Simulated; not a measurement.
MnSe: single-point calculation

System: MnSe (Fm-3m, 4 atoms in the cell).
Method: DFT PBE+U, scalar-relativistic, plane waves, PAW, Ueff = 3.9 eV on Mn d, spin-polarised.

The structure derives from an entry of the Crystallography Open Database. Figures and captions count atoms from 1; the log counts them from 0 in places.

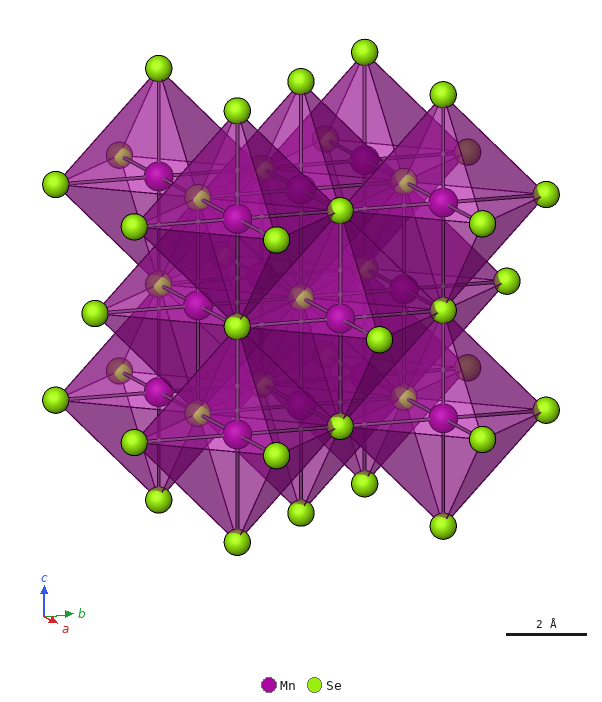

Figure 1. The input geometry (polyhedral view of the cell 2 times as large as that of the calculation, set on its symmetry axes, seen slightly off an axis; polyhedra are completed across the faces of the cell).

Results in brief:

| quantity | value |
| --- | --- |
| outcome | converged |
| space group (tolerance 0.01 Å) | Fm-3m (225) |
| electrons treated | 62 |
| free energy | −18735.7748 eV |
| Fermi energy | 10.018 eV |
| gap on the k-point mesh | 0.24 eV |
| net moment of the cell | 0.00 μB |
| integrated absolute moment | 9.81 μB |
| pressure | −0.30 GPa |
| largest force (length of the vector) | under 0.001 eV/Å |
| hardware | 8 threads of Intel Xeon @ 2.70GHz, 189 GiB of memory available, shared host |
| wall time | 5.5 s (CPU time 20 s) |
| peak memory | 0.69 GiB |

The input:
```yaml
crystal:
  lattice:
    - [0.0, 2.7809858721, -2.7809858721]
    - [0.0, 2.7809858721, 2.7809858721]
    - [5.5619717442, 0.0, 0.0]
  atoms:
    - { symbol: Mn, position: [0.0, 0.0, 0.0], spin: 5.0 }
    - { symbol: Se, position: [0.0, 1.0, 0.5] }
    - { symbol: Mn, position: [0.5, 0.5, 0.5], spin: -5.0 }
    - { symbol: Se, position: [0.5, 1.5, 1.0] }
basis:
  ecutwfc: 420
  ecutrho_ratio: 4
kpoints:
  mp_grid: { grid: [6, 6, 4] }
hamiltonian:
  xc: pbe
  hubbard: { sites: [{ species: Mn, l: d, u_eff: 3.9 }] }
scf:
  occupations: { method: gaussian, width: 0.05 }
  lower_state_search: "off"
output:
  forces: true
  stress: true
  eigenvalues: true
  populations: true
  hubbard: { sites: [{ species: Mn, l: d }] }
magnetization:
  spin_polarized: true
checkpoint:
  read: start.run
  write: ck
  compress: false
  write_wavefunctions: false
  write_every: 100000
```

Launch command:
```bash
dft run input.yaml --threads 8 --pin off --max-ram 22528MiB --backend cpu --events-out ev --progress --plain --runs-dir out
```

What the program printed:
```
Mn: projections on atomic orbitals take those of the free atom [Ne] 3s2 3p6 3d5 4s2, of charge +0.00 (hamiltonian.pseudopotentials.projection_atoms); the dataset's partial waves leave at most 9.0e-7 of an orbital's norm unspanned inside its sphere
Se: projections on atomic orbitals take those of the free atom [Ar] 3d10 4s2 4p4, of charge +0.00 (hamiltonian.pseudopotentials.projection_atoms); the dataset's partial waves leave at most 2.3e-6 of an orbital's norm unspanned inside its sphere
Engine: dft, x86_64-unknown-linux-gnu
Pseudopotentials: kind: paw
Pseudopotential: Mn, paw, valence charge 15, recommended cutoff 420 eV (normal), Mn.paw
Pseudopotential: Se, paw, valence charge 16, recommended cutoff 420 eV (normal), Se.paw
Functional definition: PBE
  parameter kappa = 0.804
  parameter beta = 0.06672455060314922
  exchange = pbe_x(kappa = kappa, mu = beta*pi^2/3)
  correlation = pbe_c(beta = beta)
Crystal: 4 atoms, lattice volume = 86.031 Å³
Basis set: ecut = 420 eV, 1715 PW (Γ), exchange–correlation on 54×54×80 points (8 copies of the dense FFT grid, shifted against one another)
Bands: 44, of which v1, the nominal top of the filled ones, is band 31 counted from 1 (30 counted from 0)
Symmetry: 16 space group operations
Space group: P4/mmm (ITA 123), of the structure as read, at distance tolerance 4.4e-5 Å
Magnetic group: BNS 123.350 (UNI 1010), of the structure as read, at distance tolerance 4.4e-5 Å
k-points: 30 of 144
Non-local potential: Mn, projectors of the file, l = 0: 3, l = 1: 2, l = 2: 3, l = 3: 1
Non-local potential: Se, projectors of the file, l = 0: 2, l = 1: 2, l = 2: 3, l = 3: 1
PAW form: soft (Blöchl's): semilocal exchange-correlation on the pseudo side does not see the compensation charge
PAW one-centre angular grid: Mn, 590 points (default); XC on 64 Gauss nodes
PAW one-centre angular grid: Se, 590 points (default); XC on 64 Gauss nodes
Initial density: read from a saved state, or passed on in memory by an earlier SCF of this step, an earlier step, the calling program or the single point that the run made first
Stability of the state it starts from, as read at its close in the collinear treatment: not read negative (Ritz values of 1 − χ₀K, real part plus size of imaginary part, from 0.83 to 0.93, by its mixing steps under the symmetry group of the SCF that read it); its run was given moments
Starting moments: Σ|m| = 10 μB on 2 of 4 sites; this step starts from the density that it was given
Initial wavefunctions: pseudopotential atomic-orbital guess
Functional: x = pbe(κ = 0.804, μ = 0.2195149727645171), c = pbe(β = 0.06672455060314922)
the translation (0.5, 0.5, 0.5) carries every atom to within crystal.symmetry.tolerance of an atom of its element with the starting moment reversed, but both spin channels are solved: the run starts from a saved state that isn't shown to keep it, or this solve from the single point that its walk made first
iter 1 solved again at ethr=3.95e-7 eV; its pass at ethr=3.10e-3 eV (dr2=2.45e-4 eV) is discarded
SCF iter   1: F=—  HF=-18735.774838 eV  |F-HF|=—  |Δ(HF+E_count)|=         —  Δρ=3.09e-4 (↑3.09e-4 ↓3.09e-4)  dr2=3.43e-4  dr2_m=1.53e-5  M=0.000 μB ∫|m|=9.809 μB  β_m=0.30  ethr=3.95e-7  ⟨swp⟩=2.9  Hψ=14877  notcnv=0
preconditioner: auto → Resta (q_TF=auto, 2.583 Å⁻¹)  ε∞=4.9  [insulator: Δε(μ)=0.231 eV  Ē_g=10.348 eV  σ=0.050 eV  W_gap=1.00  n_scr=28 (ndim 8)  ℏωp=20.4 eV  f_vac=0.005  D(μ)=0.00/eV (n_scr^D=0)  ε∞_Penn≈4.9]
spin=Collinear: Resta preconditioning applied to the charge; magnetization (m = ρ↑ − ρ↓) channel mixes plain (no charge-response kernel on spin).
SCF iter   2: F=—  HF=-18735.774816 eV  |F-HF|=—  |Δ(HF+E_count)|=   2.19e-5  Δρ=2.26e-4 (↑2.26e-4 ↓2.26e-4)  dr2=1.65e-4  dr2_m=9.03e-6  M=0.000 μB ∫|m|=9.810 μB  β_m=0.63  ethr=3.95e-7  ⟨swp⟩=1.1  Hψ=2646  notcnv=0
SCF iter   3: F=—  HF=-18735.774816 eV  |F-HF|=—  |Δ(HF+E_count)|=   5.36e-7  Δρ=5.19e-5 (↑5.19e-5 ↓5.18e-5)  dr2=5.41e-6  dr2_m=7.66e-7  M=0.000 μB ∫|m|=9.812 μB  β_m=0.64  ethr=2.66e-7  ⟨swp⟩=2.0  Hψ=3360  notcnv=0
SCF iter   4: F=—  HF=-18735.774817 eV  |F-HF|=—  |Δ(HF+E_count)|=   5.76e-7  Δρ=2.15e-5 (↑2.15e-5 ↓2.15e-5)  dr2=1.18e-6  dr2_m=6.81e-8  M=0.000 μB ∫|m|=9.812 μB  β_m=0.78  ethr=8.72e-9  ⟨swp⟩=2.0  Hψ=4200  notcnv=0
SCF iter   5: F=—  HF=-18735.774818 eV  |F-HF|=—  |Δ(HF+E_count)|=   7.20e-7  Δρ=8.21e-6 (↑8.21e-6 ↓8.17e-6)  dr2=1.26e-7  dr2_m=8.14e-9  M=0.000 μB ∫|m|=9.812 μB  β_m=0.75  ethr=1.91e-9  ⟨swp⟩=2.0  Hψ=3350  notcnv=0
SCF iter   6: F=-18735.774818 eV  HF=-18735.774818 eV  |F-HF|=1.07e-8  |Δ(HF+E_count)|=   1.98e-8  Δρ=2.22e-6 (↑2.22e-6 ↓2.22e-6)  dr2=1.59e-8  dr2_m=7.07e-10  M=-0.000 μB ∫|m|=9.812 μB  ethr=1.61e-10  ⟨swp⟩=5.2  Hψ=10411  notcnv=0
SCF 1 converged in 6 iterations: F = -18735.774818 eV  dr2 = 1.59e-8
  greatest PAW one-centre occupation: 1.003 electrons in one spin orbital (limit 2), on the Mn atom at site 0 (counted from 0), in its partial waves of l = 1
SCF converged after 6 iterations
Magnetization: -0.0000 μB (31.0000 up, 31.0000 down)
Absolute magnetization: 9.8123 μB (∫|ρ↑−ρ↓|, with the PAW one-centre terms)
Spin contamination: 5.0118 ħ² per cell (⟨S²⟩ above its minimum at these occupations)
Per-site moments (μB) at R_I (Å): [(4.589432114255073, 1.14715667224125), (-0.02099853025904917, 1.14715667224125), (-4.589432123889078, 1.14715667224125), (0.02099853694064657, 1.14715667224125)]
Free energy (F): -18735.774818 eV
Harris-Foulkes:  -18735.774818 eV  (|F-HF|=1.07e-8)
Internal energy: -18735.774816 eV  (E = F + TS)
E sigma→0 (E₀):  -18735.774817 eV
Entropy (-TS):   -0.000002 eV (-0.001 meV/atom)
Fermi energy:    10.018362 eV
--- Per-component energies (eV) ---
  E_band       = -1373.323173
  E_kinetic    = 830.144655
  E_local      = -9062.599935  (includes V_loc(G=0)·N_el)
  E_nonlocal   = -685.623011
  E_hartree    = 4110.517747
  E_xc         = -428.907436
  E_vxc        = -478.086579  (∫ρ·V_xc dr)
  E_hubbard    = 0.994778  (on-site DFT+U / exact-exchange correction)
  E_vhub       = -18.447340  (the Hubbard potential's part of the band-sum identity)
  E_paw        = -6436.644301  (= ΣΔE_a)
  E_vpaw       = -179.748037  (= ΣTr[D̂ρ^β])
  E_aug_tail   = -0.001308  (compensation charges beyond the density's cutoff)
  E_ewald      = -7063.656003
  E_smearing   = -0.000002  (= −TS)
  E_closure    = -0.000000  (closes the sum)
  Σ components = -18735.774818   (vs F -18735.774818, Δ=0.00e0)
--- Forces (eV/Å), atoms counted from 1 ---
  atom   1  Mn     0.00000000     0.00000000     0.00000000
  atom   2  Se     0.00000000     0.00000000     0.00000000
  atom   3  Mn     0.00000000     0.00000000    -0.00000000
  atom   4  Se     0.00000000     0.00000000    -0.00000000
  max |Σ_I F_I| component: 2.68e-29 eV/Å
--- Stress (GPa, compression-positive) ---
       -0.271578       0.000000       0.000000
        0.000000      -0.307605      -0.000000
        0.000000      -0.000000      -0.307605
  P = ⅓ Tr σ = -0.2956 GPa (-2.956 kbar)
--- Band table (eV; the first three rows and the last of 60) ---
  k-point 0 ↑: bands = ["-72.5862", "-67.6086", "-41.3234", "-41.3197", "-41.3197", "-37.2138", "-37.2105", "-37.2099", "-37.2079", "-37.2079", "-37.2058", "-37.2053", "-37.2047", "-37.2009", "-37.2009", "-36.4361", "-36.4326", "-36.4326", "-3.6703", "-2.5657", "4.1336", "4.4470", "4.4727", "4.4727", "4.7815", "5.1300", "7.4043", "7.4043", "9.0026", "9.0026", "9.0042", "10.4276", "11.5617", "11.8120", "11.9886", "12.3323", "12.5330", "12.5330", "15.7966", "18.7807", "18.7807", "18.8849", "19.7598", "20.0314"]
  k-point 1 ↑: bands = ["-72.5862", "-67.6086", "-41.3235", "-41.3197", "-41.3197", "-37.2145", "-37.2105", "-37.2099", "-37.2079", "-37.2079", "-37.2058", "-37.2053", "-37.2045", "-37.2009", "-37.2009", "-36.4354", "-36.4326", "-36.4326", "-3.5108", "-2.7188", "4.1359", "4.1408", "4.4423", "4.4423", "4.4474", "5.8427", "7.6088", "7.6088", "7.9722", "8.7510", "8.7510", "11.4045", "11.5724", "11.9878", "12.2422", "12.7066", "12.7066", "13.3999", "15.8488", "17.5156", "17.7496", "18.5211", "18.5211", "19.1939"]
  k-point 2 ↑: bands = ["-72.5862", "-67.6086", "-41.3235", "-41.3197", "-41.3197", "-37.2151", "-37.2105", "-37.2099", "-37.2079", "-37.2079", "-37.2057", "-37.2053", "-37.2043", "-37.2009", "-37.2009", "-36.4347", "-36.4325", "-36.4325", "-3.1769", "-3.0478", "3.8532", "4.1382", "4.4133", "4.4133", "4.4479", "6.2772", "7.2411", "7.9675", "7.9675", "8.3524", "8.3524", "11.5834", "11.9870", "12.1975", "12.8723", "12.8723", "13.0725", "14.5164", "15.9256", "16.2801", "16.8575", "17.1854", "18.6786", "18.6786"]
  k-point 29 ↓: bands = ["-72.5861", "-67.6085", "-41.3233", "-41.3210", "-41.3210", "-37.2149", "-37.2104", "-37.2101", "-37.2080", "-37.2080", "-37.2053", "-37.2046", "-37.2041", "-37.2010", "-37.2010", "-36.4346", "-36.4344", "-36.4344", "-2.6047", "-2.3670", "3.9980", "4.1187", "4.1187", "4.6745", "5.0577", "5.8755", "5.8755", "6.5441", "6.5441", "6.6476", "7.0177", "12.0659", "12.5748", "12.5772", "12.5772", "13.0218", "13.5615", "15.3810", "15.7859", "16.8403", "17.2748", "17.2748", "17.6181", "17.6181"]
Occupation matrices written to [file]
--- Löwdin populations: 4 sites ---
  site symbol       q [e]    m [muB]
     0     Mn     13.8386     4.7986
     1     Se     17.0235    -0.0408
     2     Mn     13.8386    -4.7986
     3     Se     17.0235     0.0408
  spilling = 0.004449 (of n_electrons = 62.000000)
--- Occupation matrices: 2 shells (run DFT+U table (all-electron-ortho-atomic); ε = 2.06e-3) ---
  Mn0 d_3D: site group Oh (m-3m); on the run's cell D4h (4/mmm)
  Mn0 d_3D up     Tr n = 4.9824  λ = 0.994 0.994 0.998 0.998 0.999  [2× z2 0.50 (Eg 1.00) Eg(1.00)/A1g(0.50) | 3× xz 0.33 (T2g 1.00) T2g(1.00)/Eg(0.67)]
  Mn0 d_3D dn     Tr n = 0.2578  λ = 0.020 0.022 0.022 0.096 0.098  [3× xz 0.33 (T2g 1.00) T2g(1.00)/Eg(0.67) | x2-y2 0.75 (Eg 1.00) Eg(1.00)/A1g(1.00) | z2 0.75 (Eg 1.00) Eg(1.00)/B2g(1.00)]
  Mn2 d_3D: site group Oh (m-3m); on the run's cell D4h (4/mmm)
  Mn2 d_3D up     Tr n = 0.2578  λ = 0.020 0.022 0.022 0.096 0.098  [3× xz 0.33 (T2g 1.00) T2g(1.00)/Eg(0.67) | x2-y2 0.75 (Eg 1.00) Eg(1.00)/A1g(1.00) | z2 0.75 (Eg 1.00) Eg(1.00)/B2g(1.00)]
  Mn2 d_3D dn     Tr n = 4.9824  λ = 0.994 0.994 0.998 0.998 0.999  [2× z2 0.50 (Eg 1.00) Eg(1.00)/A1g(0.50) | 3× xz 0.33 (T2g 1.00) T2g(1.00)/Eg(0.67)]
  Tr n, λ and their labels are of the run-group-symmetrised matrices; stabiliser: 32 of 64 elements of G0×{1,Θ} (closed), max defect 9.4e-9 at τ = 4.4e-4
```

File populations.tsv:
```
# site	symbol	l	j	q_up	q_dn
# orbitals = lowdin
# n_electrons = 62.000000
# spilling = 0.004449
# projection_atom_Mn: [Ne] 3s2 3p6 3d5 4s2
# projection_atom_Se: [Ar] 3d10 4s2 4p4
0	Mn	0_3S	-	0.999818	0.999890
0	Mn	0_4S	-	0.335243	0.248702
0	Mn	1_3P	-	2.999590	2.999367
0	Mn	2_3D	-	4.983946	0.272053
1	Se	0_4S	-	0.937455	0.945421
1	Se	1_4P	-	2.553965	2.586761
1	Se	2_3D	-	4.999927	4.999942
2	Mn	0_3S	-	0.999890	0.999818
2	Mn	0_4S	-	0.248702	0.335243
2	Mn	1_3P	-	2.999367	2.999590
2	Mn	2_3D	-	0.272053	4.983946
3	Se	0_4S	-	0.945421	0.937455
3	Se	1_4P	-	2.586761	2.553965
3	Se	2_3D	-	4.999942	4.999927
```

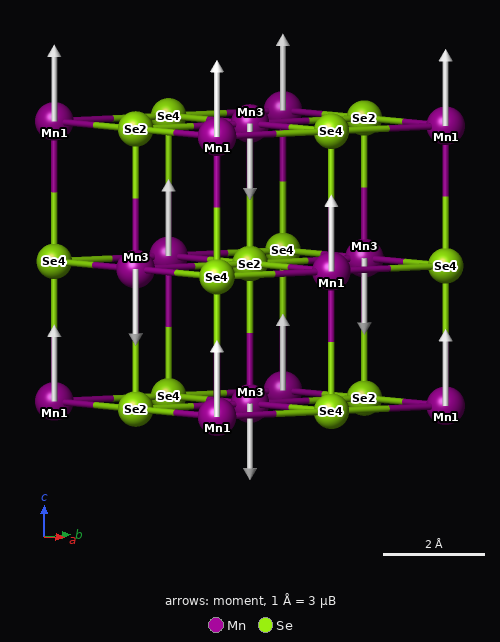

Figure 2. Magnetic moments of the sites as white arrows (ball-and-stick view of the cell 2 times as large as that of the calculation, set on its symmetry axes, seen at an oblique angle; atoms are numbered from 1 in the order of the input); small moments hardly show. The run is collinear, so the axis drawn is arbitrary. Site moments: Mn3 (−4.59 μB); Mn1 (4.59 μB). They are counted near the atoms and needn't add up to the moment of the cell.
